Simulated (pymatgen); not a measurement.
# TiSi₂: X-ray powder diffraction

TiSi₂ is orthorhombic, space group Fddd (No. 70). The X-ray powder pattern was calculated from the crystal structure from 2° to 35° for X-rays of 0.7293 Å (kinematic theory, neutral, spherical atoms, B factors of 1.2 to 1.5 Å²). Lines under 1 % of the strongest are left out.

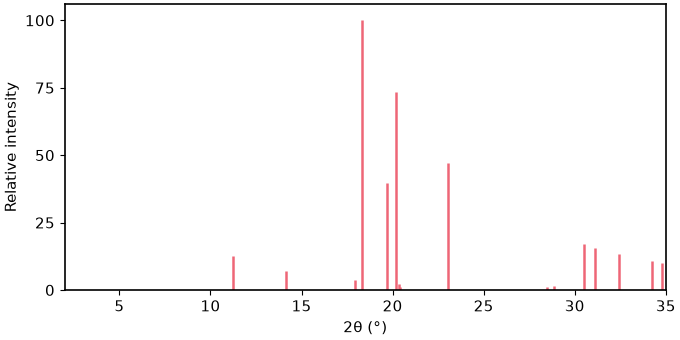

**Which spacing of lattice planes gives the strongest line?** d = λ / (2 sin θ) = 0.7293 / (2 × sin 9.155°) = 2.292 Å; the planes are (131).

**Where would the line at 20.17° stand with Cr Kα radiation (2.291 Å)?** The spacing stays at 2.082 Å, so sin θ = 2.291 / (2 × 2.082) = 0.5502 and 2θ = 66.8°.

The run (pymatgen, X-ray powder pattern, TiSi2) took 2.7 s on 1 thread of Arm Neoverse N1, shared host.
